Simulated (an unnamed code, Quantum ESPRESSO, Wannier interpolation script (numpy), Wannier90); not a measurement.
# Do two codes agree on the Hall response of Ru?, part 2 of 2

Aim: run one cell of Ru through two programs and see how far the Hall conductivities agree.

unnamed code, and Quantum ESPRESSO with Wannier90; PBE, plane waves, spinors with spin–orbit coupling; Wannier interpolation.

So far. Step 4 (Sums over the zone): On the meshes from coarse to fine the spin Hall component z:xy at 300 K reads 0, 51 and 51 (hbar/e) S/cm. The last step changes it by about 2 %. Step 5 (Self-consistent run, Quantum ESPRESSO): The run, held to time reversal, converged; its Fermi energy lies at 23.82 eV on this program's zero.

## (9) Sums over the zone

Level of this step: Wannier interpolation of PBE plane-wave DFT on spinors with spin-orbit coupling, PseudoDojo norm-conserving fully relativistic potentials; rigid bands, intrinsic parts (Wannier interpolation script (numpy)).

The same sums are made on Wannier90's model.

A script takes Wannier90's subspace and gauge as they are, with no iterations of its own, and reads the exact spin matrices. Pairs of states closer than 0.02 eV are damped in the spin and orbital sums (the key broadening serves the optics alone). Meshes are rounded to multiples of the Wannier mesh, and the results are averaged over the point group, which imposes its zeros and equalities. 

berry.in reads:

```
seed = w
model = wannier90
reduce_mesh = true
fermi_energy = 23.82120
temperature = 300
threads = 2
electrons = 16
meshes = 24 24 12  54 54 27  78 78 39
outer_window = 15.53 68.82
frozen_window = 15.53 26.82
broadening = 0.05
```

Run with:

```console
$ python berry.py berry.in
```

The program printed:

```text
Wannier interpolation of Berry-phase quantities

 bands 74, functions 36, k-points 108 (6 6 3), neighbours 8
 states in the outer window: 66 to 72; frozen: 20 to 24
 subspace: Omega_I = 28.6329 A^2 [...]; least singular value of the projections 8.69e-02; [...]; share on the trial orbitals 0.9912
 total spread 36.6618 A^2
   n      centre (A)                     spread (A^2)
   1    0.2925    1.9834    0.6661     1.1282
   2    0.2930    1.9831    0.6660     1.1282
   3    0.1093    2.0026    1.5321     1.1592
   4    0.1093    2.0028    1.5320     1.1591
   5   -0.6684    1.8178    0.8855     1.1637
   6   -0.6683    1.8180    0.8851     1.1637
[...]
sums are averaged over 48 operations of the point group (24 with time reversal)
 Fermi level of the model for 16 electrons at 300 K: 23.7300 eV (-91 meV from the typed one)
 model ready after 18 s

 anomalous Hall conductivity at the Fermi level (S/cm)
   mesh            T = 0: yz          zx          xy    |  T: yz          zx          xy       seconds   points summed
   24   24   12          0.0         0.0         0.0  |         0.0         0.0         0.0      18.8      6912
   54   54   27          0.0         0.0         0.0  |         0.0         0.0         0.0      18.0      6480
   78   78   39          0.0         0.0         0.0  |         0.0         0.0         0.0      42.0     15876
 mesh 24 24 12: spin Hall z:xy x:yz y:zx       5.5      84.0      63.4; orbital    6502.3    7696.0    5501.3; Nernst   0.000   0.000   0.000
 mesh 54 54 27: spin Hall z:xy x:yz y:zx      63.2      90.3     140.4; orbital    6358.2    7693.2    5542.0; Nernst   0.000   0.000   0.000
 mesh 78 78 39: spin Hall z:xy x:yz y:zx      59.2      93.7     132.8; orbital    6396.7    7709.4    5522.8; Nernst   0.000   0.000   0.000
 largest part removed by the averaging on the shifted mesh 24 24 12 (noise of model and mesh): ahc 1, shc 44, ohc 123

 at the Fermi level, T = 300 K: states below 16.005, density of states 1.599 /eV a cell
[...]
plasma energies xx yy zz (eV):    8.178    8.178    9.285
[...]
spin Hall conductivity ((hbar/e) S/cm); rows current, columns field
   x         0.0        0.0        0.0
             0.0        0.0       93.7
             0.0     -132.8        0.0
   y         0.0        0.0      -93.7
             0.0        0.0        0.0
           132.8        0.0        0.0
   z         0.0       59.2        0.0
           -59.2        0.0        0.0
             0.0        0.0        0.0
 orbital (atom-centred) Hall conductivity ((hbar/e) S/cm); rows current, columns field
   x         0.0        0.0        0.0
             0.0        0.0     7709.4
             0.0    -5522.8        0.0
   y         0.0        0.0    -7709.4
             0.0        0.0        0.0
          5522.8        0.0        0.0
   z         0.0     6396.7        0.0
         -6396.7        0.0        0.0
             0.0        0.0        0.0
[...]
done after 97 s
```

Elapsed: 97 s, on 2 threads of Arm Neoverse N1, shared host; peak memory 0.49 GiB; 3.1 min of CPU time.

Counting electrons on the dense mesh moves the Fermi energy by -91 meV from the typed one; the mesh and smearing of the self-consistent run and the miss of the model all enter. All sums of the script use the moved value.

The model follows the run's bands within 1.5 eV of the Fermi energy to 14 meV r.m.s. and 77 meV at worst, inside the 50 and 400 meV that were set as limits.

On the meshes from coarse to fine the spin Hall component z:xy at 300 K reads 6, 63 and 59 (hbar/e) S/cm. The last step changes it by about 7 %.

## (10) The two chains compared

Potentials: norm-conserving in the unnamed code, norm-conserving in Quantum ESPRESSO (the same PseudoDojo files). Cutoffs 910 and 966 eV, self-consistent meshes 9×9×5 and 9×9×5, smearing 0.05 and 0.136 eV.

```tsv
quantity	unnamed code	Quantum ESPRESSO
spin Hall conductivity ((hbar/e) S/cm)	51	59
miss along the path near the Fermi energy, r.m.s. (eV)	0.02126	0.0136
```

The runs together, line y:zx. Spin Hall conductivity, y:zx against shift of the Fermi energy, zero at the neutral filling; values in (hbar/e) S/cm:

```tsv
shift of the Fermi energy (eV)	unnamed code	Quantum ESPRESSO
-1.4	-296	-291
-1.2	-106	-63.7
-1.0	-30	-23.1
-0.8	97.1	208
-0.6	257	377
-0.4	212	178
-0.2	134	114
0.0	124	133
0.2	140	167
0.4	153	196
0.6	300	404
0.8	577	567
1.0	612	626
1.2	660	697
1.4	1023	1025
```

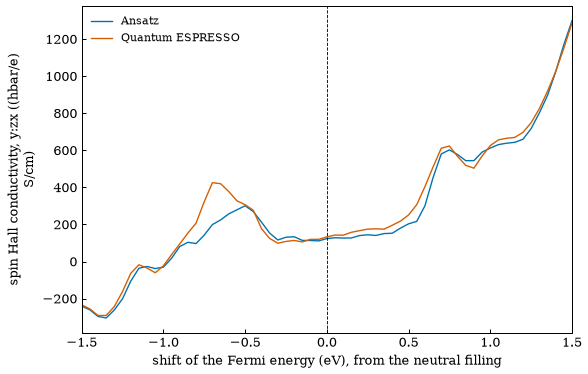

Spin Hall conductivity, y:zx, plotted against shift of the Fermi energy.

## (11) Outcome

```yaml
spin_hall_conductivity_dft: 51 (hbar/e) S/cm
spin_hall_conductivity_quantum_espresso: 59 (hbar/e) S/cm
```

In words: The spin Hall conductivities, 51 and 59, differ by 14 % of the larger. In doubt for the unnamed code: the spin Hall value (on the coarsest mesh the averaging over the point group removed a part that isn't small against it). In doubt for Quantum ESPRESSO: the spin Hall value (on the coarsest mesh the averaging over the point group removed a part that isn't small against it). Over the scan the two curves (y:zx) lie furthest apart at a shift of -0.70 eV (199 against 426), which is 17 % of the larger curve's peak. Both models are summed by one script on like meshes, so this tests the states and the Wannier functions, not the sum. The spin operators differ too: projected for the unnamed code, exact for Quantum ESPRESSO. The orbital Hall values in the logs, 6866 and 6397, use the same shells but different trial orbitals. Only the intrinsic part is computed; wherever there are carriers, scattering adds side-jump and skew parts of either sign.

[Logs and program files are shortened in this print: banners, set-up blocks, solver, clock and traceback lines can be left out without a mark of their own.]

[Logs are printed without paths, hosts, clocks, repeated set-up lines and the standing remarks that a program may print on its own settings, such as how far it seeks lower states.]

[Hosts, paths, dates, database ids (printed as entryN), source tags and the programs' standing remarks are cut or masked in the printed files.]

[Where a cell is said to come from a database of computed structures, the database is the Materials Project.]

[Lattice constants of own cells that a recipe calls measured were typed without a cited source.]

[This study's Quantum ESPRESSO runs used version 7.5.]
